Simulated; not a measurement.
## Elastic-constant calculation, with input and output: BePd (part 1 of 2)

- system: BePd (Pm-3m, 2 atoms in the cell)
- method: DFT, LDA, all-electron PAW with datasets made for the crystal, scalar-relativistic; elastic constants from stresses of strained cells, no spin polarisation

The structure derives from an entry of the Crystallography Open Database. It belongs to a series of runs on one base structure; here: crystal datasets in place of LAPW. Figures and captions count atoms from 1; the log counts them from 0 in places.

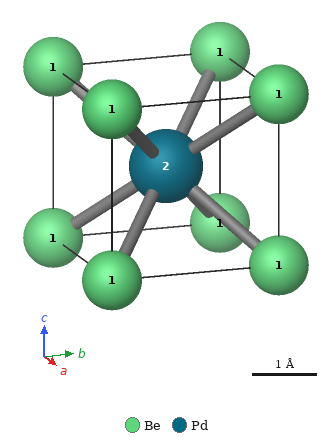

Fig. 1: The structure as given in the input (ball-and-stick view of the cell of the calculation, seen slightly off an axis; atoms are numbered from 1 in the order of the input).

Input:
```yaml
crystal:
  lattice:
    - [2.77294685822, 0.0, 0.0]
    - [0.0, 2.77294685822, 0.0]
    - [0.0, 0.0, 2.77294685822]
  atoms:
    - { symbol: Be, position: [0.0, 0.0, 0.0] }
    - { symbol: Pd, position: [0.5, 0.5, 0.5] }
kpoints:
  mp_grid: { grid: [12, 12, 12] }
scf:
  occupations: { method: fermi_dirac, width: 0.05 }
hamiltonian:
  xc: lda
  pseudopotentials: { kind: all_electron, datasets: crystal }
elastic:
  mode: relaxed_ion
  stencil: four_point
  amplitude: 0.008
```

Machine: 2 threads of Intel Xeon (Sapphire Rapids), 192 GiB of memory available, shared host.

Run as:
```bash
dft run input.yaml --threads 2 --pin off --max-ram 6144MiB --backend cpu --events-out ev --progress --plain --runs-dir out
```

Log:
```
hamiltonian.pseudopotentials.datasets: crystal makes datasets for this crystal and solves the spheres of its atoms anew in each pass: cutoff 280.0 eV, the density's 1120.0 eV; recipe 9b4ce8f38852.33, for an error of 0.50 meV an atom under PBE, 1.0 meV for the cell; an energy difference from a run of another recipe may be off by several times the error for the cell, under r2SCAN by more, where some 0.1 meV an atom stays at smaller errors; Be in spheres of 0.984 Å, 2 of its electrons in bands, 2 on its site; Pd in spheres of 1.344 Å, 10 of its electrons in bands, 8 on its site; only band paths and densities of states list, in semicore columns, the levels of the semicore shells that are solved separately: 1s of Be, 4s of Pd, 4p of Pd
Engine: dft, x86_64-unknown-linux-gnu
Pseudopotentials: kind: all_electron
Pseudopotential: Be, paw, valence charge 4, recommended cutoff 280 eV (normal), crystal/all_electron/lda/scalar/gaussian/Be, Koelling and Harmon's equation, gaussian nucleus
Pseudopotential: Pd, paw, valence charge 18, recommended cutoff 280 eV (normal), crystal/all_electron/lda/scalar/gaussian/Pd, Koelling and Harmon's equation, gaussian nucleus
Functional definition: SPW92
  exchange = slater_x
  correlation = pw_c
Crystal: 2 atoms, lattice volume = 21.322 Å³
Basis set: ecut = 280 eV, 251 PW (Γ)
Bands: 10, of which v1, the nominal top of the filled ones, is band 6 counted from 1 (5 counted from 0)
Symmetry: 48 space group operations
Space group: Pm-3m (ITA 221), of the structure as read, at distance tolerance 2.8e-5 Å
k-points: 84 of 1728
Non-local potential: Be, projectors of the file, l = 0: 1, l = 1: 1
Non-local potential: Pd, projectors of the file, l = 0: 1, l = 1: 1, l = 2: 2
PAW form: soft (Blöchl's): semilocal exchange-correlation on the pseudo side does not see the compensation charge
PAW one-centre angular grid: Be, 110 points (default); XC on its mesh's 1989 points in the sphere
PAW one-centre angular grid: Pd, 590 points (default); XC on its mesh's 1869 points in the sphere
Initial density: superposition of atomic densities (neutral atoms: chi_scale 0, normalization atom)
Initial wavefunctions: pseudopotential atomic-orbital guess
Functional: x = slater, c = lda
iter 1 solved again at ethr=4.70e-2 eV; its pass at ethr=1.00e-1 eV (dr2=5.64e0 eV) is discarded
SCF iter   1: F=—  HF=-137578.445317 eV  |F-HF|=—  |Δ(HF+E_count)|=         —  Δρ=1.57e-1  dr2=5.87e0  ethr=4.70e-2  ⟨swp⟩=2.1  Hψ=5158  notcnv=0
preconditioner: auto → none  [metal: Δε(μ)=0.026 eV  Ē_g=10.401 eV  σ=0.050 eV  W_gap=0.13  n_scr=6 (ndim 8)  ℏωp=27.9 eV  f_vac=0.000  D(μ)=0.64/eV (n_scr^D=6)  sad-step TF]
iter 2 solved again at ethr=2.77e-3 eV; its pass at ethr=4.70e-2 eV (dr2=3.32e-1 eV) is discarded
SCF iter   2: F=—  HF=-137577.389191 eV  |F-HF|=—  |Δ(HF+E_count)|=    1.06e0  Δρ=3.59e-2  dr2=3.27e-1  ethr=2.77e-3  ⟨swp⟩=2.2  Hψ=3424  notcnv=0  defer=1
SCF iter   3: F=—  HF=-137577.204631 eV  |F-HF|=—  |Δ(HF+E_count)|=   1.85e-1  Δρ=9.85e-3  dr2=1.46e-2  ethr=2.73e-3  ⟨swp⟩=2.3  Hψ=1710  notcnv=0
SCF iter   4: F=—  HF=-137577.242137 eV  |F-HF|=—  |Δ(HF+E_count)|=   3.75e-2  Δρ=1.28e-2  dr2=3.71e-2  ethr=1.21e-4  ⟨swp⟩=3.1  Hψ=2582  notcnv=0
SCF iter   5: F=—  HF=-137577.241428 eV  |F-HF|=—  |Δ(HF+E_count)|=   7.10e-4  Δρ=5.17e-3  dr2=6.48e-3  ethr=1.21e-4  ⟨swp⟩=3.1  Hψ=2264  notcnv=0
SCF iter   6: F=—  HF=-137577.241537 eV  |F-HF|=—  |Δ(HF+E_count)|=   1.09e-4  Δρ=1.25e-3  dr2=3.96e-4  ethr=5.40e-5  ⟨swp⟩=2.0  Hψ=1374  notcnv=0
SCF iter   7: F=—  HF=-137577.241470 eV  |F-HF|=—  |Δ(HF+E_count)|=   6.76e-5  Δρ=3.04e-4  dr2=2.23e-5  ethr=3.30e-6  ⟨swp⟩=2.2  Hψ=1382  notcnv=0
SCF iter   8: F=—  HF=-137577.241466 eV  |F-HF|=—  |Δ(HF+E_count)|=   3.70e-6  Δρ=6.97e-5  dr2=1.17e-6  ethr=1.86e-7  ⟨swp⟩=2.0  Hψ=1957  notcnv=0
SCF iter   9: F=—  HF=-137577.241468 eV  |F-HF|=—  |Δ(HF+E_count)|=   2.26e-6  Δρ=1.73e-5  dr2=9.72e-9  ethr=9.79e-9  ⟨swp⟩=2.7  Hψ=1444  notcnv=0
SCF iter  10: F=—  HF=-137577.241468 eV  |F-HF|=—  |Δ(HF+E_count)|=   1.84e-8  Δρ=5.65e-6  dr2=6.36e-9  ethr=8.10e-11  ⟨swp⟩=3.0  Hψ=2354  notcnv=0
SCF iter  11: F=—  HF=-137577.241468 eV  |F-HF|=—  |Δ(HF+E_count)|=  2.33e-10  Δρ=1.87e-7  dr2=8.46e-12  ethr=5.30e-11  ⟨swp⟩=2.2  Hψ=1379  notcnv=0
SCF iter  12: F=—  HF=-137577.241468 eV  |F-HF|=—  |Δ(HF+E_count)|=  5.82e-11  Δρ=6.67e-8  dr2=4.29e-13  ethr=1.00e-12  ⟨swp⟩=2.9  Hψ=1511  notcnv=0
SCF iter  13: F=—  HF=-137577.241468 eV  |F-HF|=—  |Δ(HF+E_count)|=  2.91e-11  Δρ=6.88e-8  dr2=1.01e-12  ethr=1.00e-12  ⟨swp⟩=2.0  Hψ=1361  notcnv=0
SCF iter  14: F=—  HF=-137577.241468 eV  |F-HF|=—  |Δ(HF+E_count)|=  5.82e-11  Δρ=2.87e-8  dr2=1.81e-13  ethr=1.00e-12  ⟨swp⟩=2.0  Hψ=1361  notcnv=0
SCF iter  15: F=-137577.241468 eV  HF=-137577.241468 eV  |F-HF|=2.91e-11  |Δ(HF+E_count)|=  5.82e-11  Δρ=5.43e-9  dr2=5.91e-15  ethr=1.00e-12  ⟨swp⟩=2.0  Hψ=1361  notcnv=0
SCF 1 converged in 15 iterations: F = -137577.241478 eV  dr2 = 5.91e-15
  Residual-converged pass: ⟨swp⟩=3.0  Hψ=1688  notcnv=0  max |occ|·‖R‖ = 9.9e-9 eV (tolerance 1.0e-8 eV)  dr2=5.90e-15  dr2_onsite=3.16e-15  max |Δocc| = 2.4e-9
  greatest PAW one-centre occupation: 0.840 electrons in one spin orbital (limit 2), on the Pd atom at site 1 (counted from 0), in its partial waves of l = 2
Crystal: 2 atoms, lattice volume = 20.981 Å³
Symmetry: 16 space group operations
k-points: 196 of 1728
Initial density: handed on by an earlier stage of this run
Initial wavefunctions: those handed on with the density
iter 1 solved again at ethr=6.65e-5 eV; its pass at ethr=1.00e-1 eV (dr2=7.99e-3 eV) is discarded
SCF iter   1: F=—  HF=-137577.239541 eV  |F-HF|=—  |Δ(HF+E_count)|=         —  Δρ=5.78e-3  dr2=8.19e-3  ethr=6.65e-5  ⟨swp⟩=2.5  Hψ=11799  notcnv=0  defer=34
preconditioner: auto → none  [metal: Δε(μ)=0.020 eV  Ē_g=11.270 eV  σ=0.050 eV  W_gap=0.10  n_scr=6 (ndim 8)  ℏωp=28.1 eV  f_vac=0.000  D(μ)=0.88/eV (n_scr^D=6)]
SCF iter   2: F=—  HF=-137577.238792 eV  |F-HF|=—  |Δ(HF+E_count)|=   7.49e-4  Δρ=4.78e-3  dr2=5.15e-3  ethr=6.65e-5  ⟨swp⟩=3.1  Hψ=4865  notcnv=0  defer=5
iter 3 solved again at ethr=4.31e-7 eV; its pass at ethr=4.29e-5 eV (dr2=5.17e-5 eV) is discarded
SCF iter   3: F=—  HF=-137577.237618 eV  |F-HF|=—  |Δ(HF+E_count)|=   1.17e-3  Δρ=6.97e-4  dr2=5.68e-5  ethr=4.31e-7  ⟨swp⟩=3.0  Hψ=7127  notcnv=0  defer=3
SCF iter   4: F=—  HF=-137577.237588 eV  |F-HF|=—  |Δ(HF+E_count)|=   2.97e-5  Δρ=1.92e-4  dr2=7.54e-6  ethr=4.31e-7  ⟨swp⟩=2.4  Hψ=3272  notcnv=0  defer=3
SCF iter   5: F=—  HF=-137577.237590 eV  |F-HF|=—  |Δ(HF+E_count)|=   1.96e-6  Δρ=6.86e-5  dr2=9.70e-7  ethr=6.28e-8  ⟨swp⟩=2.3  Hψ=4619  notcnv=0  defer=3
SCF iter   6: F=—  HF=-137577.237590 eV  |F-HF|=—  |Δ(HF+E_count)|=   1.20e-7  Δρ=1.60e-5  dr2=5.19e-8  ethr=8.08e-9  ⟨swp⟩=2.0  Hψ=3188  notcnv=0  defer=1
SCF iter   7: F=—  HF=-137577.237590 eV  |F-HF|=—  |Δ(HF+E_count)|=   5.94e-9  Δρ=4.84e-7  dr2=2.78e-11  ethr=4.32e-10  ⟨swp⟩=2.7  Hψ=3357  notcnv=0
SCF iter   8: F=—  HF=-137577.237590 eV  |F-HF|=—  |Δ(HF+E_count)|=  7.28e-10  Δρ=2.92e-7  dr2=1.08e-11  ethr=1.00e-12  ⟨swp⟩=3.4  Hψ=5704  notcnv=0
SCF iter   9: F=—  HF=-137577.237590 eV  |F-HF|=—  |Δ(HF+E_count)|=  5.82e-11  Δρ=4.96e-8  dr2=4.08e-13  ethr=1.00e-12  ⟨swp⟩=2.0  Hψ=3182  notcnv=0
SCF iter  10: F=-137577.237590 eV  HF=-137577.237590 eV  |F-HF|=8.73e-11  |Δ(HF+E_count)|=  5.82e-11  Δρ=4.34e-9  dr2=3.06e-15  ethr=1.00e-12  ⟨swp⟩=2.0  Hψ=3181  notcnv=0
SCF 2 converged in 10 iterations: F = -137577.237599 eV  dr2 = 3.06e-15
  Residual-converged pass: ⟨swp⟩=3.3  Hψ=4441  notcnv=0  max |occ|·‖R‖ = 1.0e-8 eV (tolerance 1.0e-8 eV)  dr2=3.29e-15  dr2_onsite=4.31e-15  max |Δocc| = 2.4e-9
  greatest PAW one-centre occupation: 0.842 electrons in one spin orbital (limit 2), on the Pd atom at site 1 (counted from 0), in its partial waves of l = 2
Crystal: 2 atoms, lattice volume = 21.663 Å³
iter 1 solved again at ethr=6.65e-8 eV; its pass at ethr=1.00e-1 eV (dr2=7.98e-6 eV) is discarded
SCF iter   1: F=—  HF=-137577.237745 eV  |F-HF|=—  |Δ(HF+E_count)|=         —  Δρ=2.47e-4  dr2=7.00e-6  ethr=6.65e-8  ⟨swp⟩=3.8  Hψ=11509  notcnv=0  defer=12
preconditioner: auto → none  [metal: Δε(μ)=0.004 eV  Ē_g=10.987 eV  σ=0.050 eV  W_gap=0.02  n_scr=6 (ndim 8)  ℏωp=27.6 eV  f_vac=0.000  D(μ)=0.97/eV (n_scr^D=6)]
SCF iter   2: F=—  HF=-137577.237746 eV  |F-HF|=—  |Δ(HF+E_count)|=   2.39e-7  Δρ=1.39e-4  dr2=3.26e-6  ethr=5.83e-8  ⟨swp⟩=3.0  Hψ=3624  notcnv=0  defer=4
SCF iter   3: F=—  HF=-137577.237745 eV  |F-HF|=—  |Δ(HF+E_count)|=   1.36e-7  Δρ=9.97e-5  dr2=1.94e-6  ethr=2.72e-8  ⟨swp⟩=3.0  Hψ=4240  notcnv=0  defer=1
iter 4 solved again at ethr=6.97e-11 eV; its pass at ethr=1.62e-8 eV (dr2=8.36e-9 eV) is discarded
SCF iter   4: F=—  HF=-137577.237745 eV  |F-HF|=—  |Δ(HF+E_count)|=   2.33e-7  Δρ=9.78e-6  dr2=1.02e-8  ethr=6.97e-11  ⟨swp⟩=3.0  Hψ=8687  notcnv=0
SCF iter   5: F=—  HF=-137577.237745 eV  |F-HF|=—  |Δ(HF+E_count)|=  9.90e-10  Δρ=4.25e-6  dr2=1.94e-9  ethr=6.97e-11  ⟨swp⟩=2.0  Hψ=3189  notcnv=0
SCF iter   6: F=—  HF=-137577.237745 eV  |F-HF|=—  |Δ(HF+E_count)|=  2.33e-10  Δρ=6.09e-7  dr2=4.93e-11  ethr=1.62e-11  ⟨swp⟩=2.3  Hψ=3253  notcnv=0
SCF iter   7: F=—  HF=-137577.237745 eV  |F-HF|=—  |Δ(HF+E_count)|=  2.91e-11  Δρ=5.08e-8  dr2=3.26e-13  ethr=1.00e-12  ⟨swp⟩=2.0  Hψ=3197  notcnv=0
SCF iter   8: F=-137577.237745 eV  HF=-137577.237745 eV  |F-HF|=0.00e0  |Δ(HF+E_count)|=  2.91e-11  Δρ=9.49e-9  dr2=7.36e-15  ethr=1.00e-12  ⟨swp⟩=2.0  Hψ=3186  notcnv=0
SCF 3 converged in 8 iterations: F = -137577.237755 eV  dr2 = 7.36e-15
  Residual-converged pass: ⟨swp⟩=3.9  Hψ=4697  notcnv=0  max |occ|·‖R‖ = 1.0e-8 eV (tolerance 1.0e-8 eV)  dr2=5.13e-15  dr2_onsite=2.11e-14  max |Δocc| = 8.9e-10
Crystal: 2 atoms, lattice volume = 21.492 Å³
SCF iter   1: F=—  HF=-137577.240565 eV  |F-HF|=—  |Δ(HF+E_count)|=         —  Δρ=1.71e-4  dr2=2.98e-6  ethr=1.00e-12  ⟨swp⟩=4.0  Hψ=14683  notcnv=0
preconditioner: auto → none  [metal: Δε(μ)=0.017 eV  Ē_g=11.069 eV  σ=0.050 eV  W_gap=0.08  n_scr=6 (ndim 8)  ℏωp=27.7 eV  f_vac=0.000  D(μ)=1.01/eV (n_scr^D=6)]
SCF iter   2: F=—  HF=-137577.240564 eV  |F-HF|=—  |Δ(HF+E_count)|=   6.48e-7  Δρ=6.86e-5  dr2=5.58e-7  ethr=1.00e-12  ⟨swp⟩=5.0  Hψ=6643  notcnv=0
SCF iter   3: F=—  HF=-137577.240564 eV  |F-HF|=—  |Δ(HF+E_count)|=   5.56e-8  Δρ=4.93e-5  dr2=5.16e-7  ethr=1.00e-12  ⟨swp⟩=5.0  Hψ=6441  notcnv=0
SCF iter   4: F=—  HF=-137577.240564 eV  |F-HF|=—  |Δ(HF+E_count)|=   8.91e-8  Δρ=7.78e-6  dr2=2.22e-9  ethr=1.00e-12  ⟨swp⟩=4.9  Hψ=5931  notcnv=0
SCF iter   5: F=—  HF=-137577.240564 eV  |F-HF|=—  |Δ(HF+E_count)|=   5.27e-9  Δρ=9.48e-7  dr2=3.09e-11  ethr=1.00e-12  ⟨swp⟩=3.0  Hψ=5800  notcnv=0
SCF iter   6: F=—  HF=-137577.240564 eV  |F-HF|=—  |Δ(HF+E_count)|=  2.91e-11  Δρ=3.50e-7  dr2=3.02e-12  ethr=1.00e-12  ⟨swp⟩=2.0  Hψ=3189  notcnv=0
SCF iter   7: F=-137577.240564 eV  HF=-137577.240564 eV  |F-HF|=2.91e-11  |Δ(HF+E_count)|=    0.00e0  Δρ=2.05e-8  dr2=4.56e-14  ethr=1.00e-12  ⟨swp⟩=2.0  Hψ=3187  notcnv=0
SCF 4 converged in 7 iterations: F = -137577.240573 eV  dr2 = 4.56e-14
  Residual-converged pass: ⟨swp⟩=3.7  Hψ=4634  notcnv=0  max |occ|·‖R‖ = 1.0e-8 eV (tolerance 1.0e-8 eV)  dr2=3.53e-14  dr2_onsite=2.50e-14  max |Δocc| = 4.9e-11
  greatest PAW one-centre occupation: 0.841 electrons in one spin orbital (limit 2), on the Pd atom at site 1 (counted from 0), in its partial waves of l = 2
Crystal: 2 atoms, lattice volume = 21.151 Å³
SCF iter   1: F=—  HF=-137577.240635 eV  |F-HF|=—  |Δ(HF+E_count)|=         —  Δρ=2.17e-4  dr2=5.41e-6  ethr=1.00e-12  ⟨swp⟩=4.1  Hψ=15694  notcnv=0
preconditioner: auto → none  [metal: Δε(μ)=0.040 eV  Ē_g=11.221 eV  σ=0.050 eV  W_gap=0.20  n_scr=6 (ndim 8)  ℏωp=28.0 eV  f_vac=0.000  D(μ)=0.99/eV (n_scr^D=6)]
SCF iter   2: F=—  HF=-137577.240633 eV  |F-HF|=—  |Δ(HF+E_count)|=   1.85e-6  Δρ=8.22e-5  dr2=1.06e-6  ethr=1.00e-12  ⟨swp⟩=5.1  Hψ=6780  notcnv=0
SCF iter   3: F=—  HF=-137577.240633 eV  |F-HF|=—  |Δ(HF+E_count)|=   1.02e-7  Δρ=6.37e-5  dr2=9.12e-7  ethr=1.00e-12  ⟨swp⟩=5.0  Hψ=6585  notcnv=0
SCF iter   4: F=—  HF=-137577.240633 eV  |F-HF|=—  |Δ(HF+E_count)|=   2.00e-7  Δρ=5.07e-6  dr2=3.14e-9  ethr=1.00e-12  ⟨swp⟩=5.0  Hψ=6140  notcnv=0
SCF iter   5: F=—  HF=-137577.240633 eV  |F-HF|=—  |Δ(HF+E_count)|=  4.37e-10  Δρ=9.78e-7  dr2=5.02e-11  ethr=1.00e-12  ⟨swp⟩=3.1  Hψ=5801  notcnv=0
SCF iter   6: F=—  HF=-137577.240633 eV  |F-HF|=—  |Δ(HF+E_count)|=  1.46e-10  Δρ=3.66e-7  dr2=4.60e-12  ethr=1.00e-12  ⟨swp⟩=2.0  Hψ=3194  notcnv=0
SCF iter   7: F=—  HF=-137577.240633 eV  |F-HF|=—  |Δ(HF+E_count)|=  1.16e-10  Δρ=2.73e-8  dr2=1.21e-13  ethr=1.00e-12  ⟨swp⟩=2.0  Hψ=3187  notcnv=0
SCF iter   8: F=-137577.240633 eV  HF=-137577.240633 eV  |F-HF|=2.91e-11  |Δ(HF+E_count)|=  5.82e-11  Δρ=5.63e-9  dr2=6.86e-15  ethr=1.00e-12  ⟨swp⟩=2.0  Hψ=3189  notcnv=0
SCF 5 converged in 8 iterations: F = -137577.240642 eV  dr2 = 6.86e-15
  Residual-converged pass: ⟨swp⟩=3.0  Hψ=3891  notcnv=0  max |occ|·‖R‖ = 1.0e-8 eV (tolerance 1.0e-8 eV)  dr2=7.18e-15  dr2_onsite=3.40e-15  max |Δocc| = 6.2e-11
Crystal: 2 atoms, lattice volume = 21.320 Å³
Symmetry: 8 space group operations
k-points: 301 of 1728
iter 1 solved again at ethr=7.68e-7 eV; its pass at ethr=1.00e-1 eV (dr2=9.21e-5 eV) is discarded
```

Run time: the LDA elastic-constant run behind this (2 atoms in its input) needed 68 s of wall time on 2 threads of Intel Xeon Platinum 8488C (Sapphire Rapids). The machine was shared, and the program was a development build.
